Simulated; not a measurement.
**KVF3: magnetic order and moments**

Aim, for KVF3: find which magnetic order is lowest.

Computed with an electronic-structure code (DFT PBE, scalar-relativistic, plane waves, PAW for the base; runs at other levels say so in their headings and inputs, unless a step's input says otherwise).

## (1) The structure to begin with

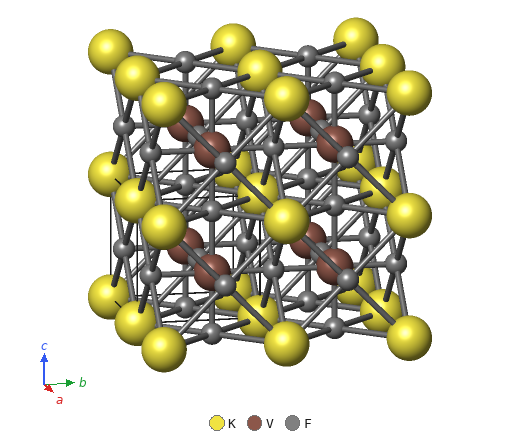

Start, viewed slightly off an axis; potassium yellow, vanadium brown, fluorine grey. 2×2×2 cells are drawn. Atoms on the faces are drawn again on the opposite ones.

Structure file:

```cif
data_structure
_symmetry_space_group_name_H-M 'P 1'
_symmetry_Int_Tables_number 1
_cell_length_a 4.1310
_cell_length_b 4.1310
_cell_length_c 4.1310
_cell_angle_alpha 90.000
_cell_angle_beta 90.000
_cell_angle_gamma 90.000
_cell_volume 70.50
loop_
_atom_site_label
_atom_site_type_symbol
_atom_site_fract_x
_atom_site_fract_y
_atom_site_fract_z
_atom_site_occupancy
K1 K 0.00000 0.00000 0.00000 1
V1 V 0.50000 0.50000 0.50000 1
F1 F 0.50000 0.50000 0.00000 1
F2 F 0.00000 0.50000 0.50000 1
F3 F 0.50000 0.00000 0.50000 1
```

Source of the structure: the Crystallography Open Database. It is taken as it stands there.

## (2) The base run, which the others are set against

input.yaml

```yaml
crystal:
  lattice:
    - [4.131, 0.0, 0.0]
    - [0.0, 4.131, 0.0]
    - [0.0, 0.0, 4.131]
  atoms:
    - { symbol: K, position: [0.0, 0.0, 0.0] }
    - { symbol: V, position: [0.5, 0.5, 0.5], spin: 2.43 }
    - { symbol: F, position: [0.5, 0.5, 0.0] }
    - { symbol: F, position: [0.0, 0.5, 0.5] }
    - { symbol: F, position: [0.5, 0.0, 0.5] }
basis:
  ecutwfc: 420
kpoints:
  mp_grid: { grid: [8, 8, 8] }
hamiltonian:
  xc: pbe
scf:
  occupations: { method: gaussian, width: 0.02 }
output:
  forces: true
  stress: true
  eigenvalues: true
  populations: true
magnetization:
  spin_polarized: true
```

It was run beforehand and gave: -1376.0157 eV/atom at zero smearing, pressure 2.76 GPa, largest force 0.000 eV/Å, gap on the mesh 0.81 eV, site moments V +2.21 μB, in 10 SCF cycles and 5.8 s.

## (3) Start: ferromagnetic, with U = 3 eV

input.yaml, as its differences from that of step 2:

```diff
@@ -7,3 +7,3 @@
     - { symbol: K, position: [0.0, 0.0, 0.0] }
-    - { symbol: V, position: [0.5, 0.5, 0.5], spin: 2.43 }
+    - { symbol: V, position: [0.5, 0.5, 0.5], spin: 2.0 }
     - { symbol: F, position: [0.5, 0.5, 0.0] }
@@ -17,4 +17,5 @@
   xc: pbe
+  hubbard: { sites: [{ species: V, l: d, u_eff: 3.0 }] }
 scf:
-  occupations: { method: gaussian, width: 0.02 }
+  occupations: { method: gaussian, width: 0.05 }
 output:
```

Started as:

```
$ dft run input.yaml --threads 1 --pin off --max-ram 2560MiB --backend cpu --events-out ev --progress --plain --runs-dir out
```

Output:

```text
Warning: RAYON_NUM_THREADS=1 ignored (pool sized by the plan → 1); use --threads N
K: projections on atomic orbitals take those of the free atom [Ne] 3s2 3p6 4s1, of charge +0.00 (hamiltonian.pseudopotentials.projection_atoms); the dataset's partial waves leave at most 2.3e-7 of an orbital's norm unspanned inside its sphere
V: projections on atomic orbitals take those of the free atom [Ne] 3s2 3p6 3d3 4s2, of charge +0.00 (hamiltonian.pseudopotentials.projection_atoms); the dataset's partial waves leave at most 5.8e-7 of an orbital's norm unspanned inside its sphere
F: projections on atomic orbitals take those of the free atom [He] 2s2 2p5, of charge +0.00 (hamiltonian.pseudopotentials.projection_atoms); the dataset's partial waves leave at most 1.6e-8 of an orbital's norm unspanned inside its sphere
Engine: dft, x86_64-unknown-linux-gnu
Pseudopotentials: kind: paw
Pseudopotential: K, paw, valence charge 9, recommended cutoff 420 eV (normal), K.paw
Pseudopotential: V, paw, valence charge 13, recommended cutoff 420 eV (normal), V.paw
Pseudopotential: F, paw, valence charge 7, recommended cutoff 420 eV (normal), F.paw
Functional definition: PBE
  parameter kappa = 0.804
  parameter beta = 0.06672455060314922
  exchange = pbe_x(kappa = kappa, mu = beta*pi^2/3)
  correlation = pbe_c(beta = beta)
Crystal: 5 atoms, lattice volume = 70.496 Å³
Basis set: ecut = 420 eV, 1357 PW (Γ), exchange–correlation on 60×60×60 points (8 copies of the dense FFT grid, shifted against one another)
Bands: 28, of which v1, the nominal top of the filled ones, is band 22 counted from 1 (21 counted from 0)
Symmetry: 48 space group operations
Space group: Pm-3m (ITA 221), of the structure as read, at distance tolerance 4.1e-5 Å
Magnetic group: BNS 221.92 (UNI 1594), of the structure as read, at distance tolerance 4.1e-5 Å
k-points: 35 of 512
Non-local potential: K, projectors of the file, l = 0: 3, l = 1: 2, l = 2: 2
Non-local potential: V, projectors of the file, l = 0: 3, l = 1: 2, l = 2: 3, l = 3: 1
Non-local potential: F, projectors of the file, l = 0: 2, l = 1: 2, l = 2: 1
PAW form: soft (Blöchl's): semilocal exchange-correlation on the pseudo side does not see the compensation charge
PAW one-centre angular grid: K, 110 points (default); XC on 64 Gauss nodes
PAW one-centre angular grid: V, 590 points (default); XC on 64 Gauss nodes
PAW one-centre angular grid: F, 110 points (default); XC on 64 Gauss nodes
Initial density: superposition of atomic densities (chi_scale 0.1, normalization cell, long waves kept (reshape's long-wave potential 0.00 eV rms))
Starting moments: Σ|m| = 2 μB on 1 of 5 sites
Initial wavefunctions: pseudopotential atomic-orbital guess
Functional: x = pbe(κ = 0.804, μ = 0.2195149727645171), c = pbe(β = 0.06672455060314922)
SCF iter   1: F=—  HF=-6886.638230 eV  |F-HF|=—  |Δ(HF+E_count)|=         —  Δρ=1.85e-1 (↑1.85e-1 ↓1.15e-1)  dr2=5.99e1  dr2_m=1.60e0  M=3.000 μB ∫|m|=3.365 μB  β_m=1.00  ethr=3.10e-3  ⟨swp⟩=6.0  Hψ=8068  notcnv=0
preconditioner: auto → Kerker (q_TF=auto, 2.513 Å⁻¹)  [metal: Δε(μ)=0.006 eV  Ē_g=11.920 eV  σ=0.050 eV  W_gap=0.07  n_scr=18 (ndim 8)  ℏωp=25.4 eV  f_vac=0.000  D(μ)=6.18/eV (n_scr^D=80)]
spin=Collinear: Kerker preconditioning applied to the charge; magnetization (m = ρ↑ − ρ↓) channel mixes plain (no charge-response kernel on spin).
SCF iter   2: F=—  HF=-6878.462594 eV  |F-HF|=—  |Δ(HF+E_count)|=    8.18e0  Δρ=4.05e-2 (↑4.05e-2 ↓2.65e-2)  dr2=2.85e0  dr2_m=1.62e-1  M=3.000 μB ∫|m|=3.146 μB  β_m=1.00  ethr=3.10e-3  ⟨swp⟩=3.7  Hψ=4900  notcnv=0  defer=114
preconditioner: auto → Resta (q_TF=auto, 2.513 Å⁻¹)  ε∞=4.1  [insulator: Δε(μ)=0.239 eV  Ē_g=14.343 eV  σ=0.050 eV  W_gap=1.00  n_scr=18 (ndim 8)  ℏωp=25.4 eV  f_vac=0.001  D(μ)=0.00/eV (n_scr^D=0)  ε∞_Penn≈4.1]
spin=Collinear: Resta preconditioning applied to the charge; magnetization (m = ρ↑ − ρ↓) channel mixes plain (no charge-response kernel on spin).
SCF iter   3: F=—  HF=-6878.780342 eV  |F-HF|=—  |Δ(HF+E_count)|=   3.18e-1  Δρ=2.36e-2 (↑2.36e-2 ↓1.73e-2)  dr2=1.12e0  dr2_m=1.96e-2  M=3.000 μB ∫|m|=3.100 μB  β_m=1.00  ethr=3.10e-3  ⟨swp⟩=2.3  Hψ=3061  notcnv=0  defer=127
SCF iter   4: F=—  HF=-6878.862474 eV  |F-HF|=—  |Δ(HF+E_count)|=   8.21e-2  Δρ=1.02e-2 (↑1.02e-2 ↓6.21e-3)  dr2=8.94e-2  dr2_m=7.87e-3  M=3.000 μB ∫|m|=3.067 μB  β_m=0.30  ethr=2.61e-3  ⟨swp⟩=3.7  Hψ=4321  notcnv=0  defer=131
Mixer restart at iter 4: flushing history
spin-set hold released at iteration 4 (site moments contracting): the magnetisation degrees of freedom join the quasi-Newton model from the next iteration; the mixer history was flushed
SCF iter   5: F=—  HF=-6879.073855 eV  |F-HF|=—  |Δ(HF+E_count)|=   2.11e-1  Δρ=6.82e-3 (↑6.82e-3 ↓4.40e-3)  dr2=4.43e-2  dr2_m=3.38e-3  M=3.000 μB ∫|m|=3.062 μB  β_m=0.65  ethr=2.08e-4  ⟨swp⟩=2.2  Hψ=2823  notcnv=0  defer=124
SCF iter   6: F=—  HF=-6879.292413 eV  |F-HF|=—  |Δ(HF+E_count)|=   2.19e-1  Δρ=1.29e-3 (↑1.29e-3 ↓7.28e-4)  dr2=2.47e-3  dr2_m=1.42e-4  M=3.000 μB ∫|m|=3.047 μB  β_m=0.66  ethr=1.03e-4  ⟨swp⟩=2.9  Hψ=3239  notcnv=0  defer=124
SCF iter   7: F=—  HF=-6879.293044 eV  |F-HF|=—  |Δ(HF+E_count)|=   6.32e-4  Δρ=5.65e-4 (↑4.12e-4 ↓5.65e-4)  dr2=4.93e-4  dr2_m=3.08e-5  M=3.000 μB ∫|m|=3.046 μB  β_m=0.77  ethr=5.75e-6  ⟨swp⟩=2.5  Hψ=3355  notcnv=0  defer=124
SCF iter   8: F=—  HF=-6879.293432 eV  |F-HF|=—  |Δ(HF+E_count)|=   3.88e-4  Δρ=2.29e-4 (↑2.29e-4 ↓1.58e-4)  dr2=8.37e-5  dr2_m=2.60e-6  M=3.000 μB ∫|m|=3.045 μB  β_m=0.81  ethr=1.15e-6  ⟨swp⟩=2.0  Hψ=2714  notcnv=0  defer=124
SCF iter   9: F=—  HF=-6879.293491 eV  |F-HF|=—  |Δ(HF+E_count)|=   5.86e-5  Δρ=4.67e-5 (↑4.67e-5 ↓3.43e-5)  dr2=2.80e-6  dr2_m=1.09e-7  M=3.000 μB ∫|m|=3.045 μB  β_m=0.78  ethr=1.95e-7  ⟨swp⟩=2.0  Hψ=3116  notcnv=0  defer=124
SCF iter  10: F=—  HF=-6879.293495 eV  |F-HF|=—  |Δ(HF+E_count)|=   3.60e-6  Δρ=1.01e-5 (↑1.01e-5 ↓8.97e-6)  dr2=1.53e-7  dr2_m=2.38e-8  M=3.000 μB ∫|m|=3.045 μB  β_m=0.89  ethr=6.51e-9  ⟨swp⟩=2.0  Hψ=3218  notcnv=0  defer=124
SCF iter  11: F=-6879.293495 eV  HF=-6879.293495 eV  |F-HF|=2.85e-8  |Δ(HF+E_count)|=   5.86e-7  Δρ=3.49e-6 (↑3.49e-6 ↓3.23e-6)  dr2=1.96e-8  dr2_m=1.87e-9  M=3.000 μB ∫|m|=3.045 μB  ethr=2.33e-10  ⟨swp⟩=10.5  Hψ=8600  notcnv=0
SCF 1 converged in 11 iterations: F = -6879.293495 eV  dr2 = 1.96e-8
SCF converged after 11 iterations
Magnetization: 3.0000 μB (23.0000 up, 20.0000 down)
Absolute magnetization: 3.0469 μB (∫|ρ↑−ρ↓|, with the PAW one-centre terms)
Spin contamination: 0.0034 ħ² per cell (⟨S²⟩ above its minimum at these occupations)
Per-site moments (μB) at R_I (Å): [(0.0036869239109647675, 1.2049364716461717), (2.2370671112822302, 0.85201875), (0.02474556445628386, 0.85201875), (0.02474556445628458, 0.85201875), (0.024745564456284737, 0.85201875)]
Free energy (F): -6879.293495 eV
Harris-Foulkes:  -6879.293495 eV  (|F-HF|=2.85e-8)
Internal energy: -6879.293495 eV  (E = F + TS)
E sigma→0 (E₀):  -6879.293495 eV
Fermi energy:    8.820832 eV
--- Per-component energies (eV) ---
  E_band       = -411.107294
  E_kinetic    = 1211.307874
  E_local      = -3688.270291  (includes V_loc(G=0)·N_el)
  E_nonlocal   = 195.745095
  E_hartree    = 1471.155067
  E_xc         = -504.458525
  E_vxc        = -636.160800  (∫ρ·V_xc dr)
  E_hubbard    = 0.732056  (on-site DFT+U / exact-exchange correction)
  E_vhub       = -3.811727  (the Hubbard potential's part of the band-sum identity)
  E_paw        = -2501.719734  (= ΣΔE_a)
  E_vpaw       = -432.233537  (= ΣTr[D̂ρ^β])
  E_aug_tail   = 0.006414  (compensation charges beyond the density's cutoff)
  E_ewald      = -3063.791452
  E_smearing   = -0.000000  (= −TS)
  E_closure    = -0.000000  (closes the sum)
  Σ components = -6879.293495   (vs F -6879.293495, Δ=0.00e0)
--- Forces (eV/Å), atoms counted from 1 ---
  atom   1  K     -0.00000000     0.00000000    -0.00000000
  atom   2  V     -0.00000000    -0.00000000    -0.00000000
  atom   3  F      0.00000000     0.00000000     0.00000000
  atom   4  F      0.00000000    -0.00000000     0.00000000
  atom   5  F      0.00000000    -0.00000000     0.00000000
  max |Σ_I F_I| component: 7.88e-29 eV/Å
--- Stress (GPa, compression-positive) ---
        4.584463       0.000000       0.000000
       -0.000000       4.584463       0.000000
        0.000000       0.000000       4.584463
  P = ⅓ Tr σ = 4.5845 GPa (45.845 kbar)
--- Band table (eV; the first three rows and the last of 70) ---
  k-point 0 ↑: bands = ["-56.3760", "-30.3113", "-30.3113", "-30.3113", "-22.7110", "-16.7906", "-16.3437", "-16.3437", "-6.1892", "-6.1892", "-6.1892", "1.1612", "1.1612", "1.1612", "2.4858", "2.4858", "2.4858", "2.7004", "2.7004", "2.7004", "6.2844", "6.2844", "6.2844", "9.9568", "10.8709", "10.8709", "13.1594", "13.1594"]
  k-point 1 ↑: bands = ["-56.3760", "-30.3156", "-30.3112", "-30.3112", "-22.7087", "-16.7723", "-16.3432", "-16.3431", "-6.1908", "-6.1852", "-6.1852", "1.0891", "1.1727", "1.1727", "2.4121", "2.4121", "2.4570", "2.5372", "2.6606", "2.6606", "6.2916", "6.4205", "6.4205", "10.2024", "10.8765", "11.0525", "13.2711", "13.2981"]
  k-point 2 ↑: bands = ["-56.3758", "-30.3261", "-30.3110", "-30.3110", "-22.7031", "-16.7292", "-16.3416", "-16.3411", "-6.1945", "-6.1757", "-6.1757", "0.9083", "1.2082", "1.2082", "2.1926", "2.2048", "2.2048", "2.3889", "2.6069", "2.6069", "6.3091", "6.7311", "6.7311", "10.7581", "10.8890", "11.5471", "13.5514", "13.6212"]
  k-point 34 ↓: bands = ["-53.7201", "-27.7381", "-27.7381", "-27.7381", "-22.6740", "-16.2621", "-16.2621", "-16.2621", "-6.3114", "-6.3114", "-6.3114", "0.0507", "1.2077", "1.2077", "1.5182", "1.5182", "1.5182", "3.0955", "3.0955", "3.0955", "13.2351", "13.2351", "13.2351", "13.5773", "13.5773", "13.5773", "14.1620", "14.1620"]
Occupation matrices written to <dir>
--- Löwdin populations: 5 sites ---
  site symbol       q [e]    m [muB]
     0      K      8.1661     0.0039
     1      V     11.8097     2.9249
     2      F      7.6296     0.0186
     3      F      7.6296     0.0186
     4      F      7.6296     0.0186
  spilling = 0.003153 (of n_electrons = 43.000000)
```

It took 6.8 s on 1 thread of Intel Xeon 6975P-C (Granite Rapids), shared host; peak memory 0.51 GiB.

Result: -1375.8587 eV/atom at zero smearing, pressure 4.58 GPa and a gap of 2.27 eV on the mesh. Site moments in spheres: V +2.24 μB; cell moment 3.00 μB.

(Continued in part 2 of 4.)
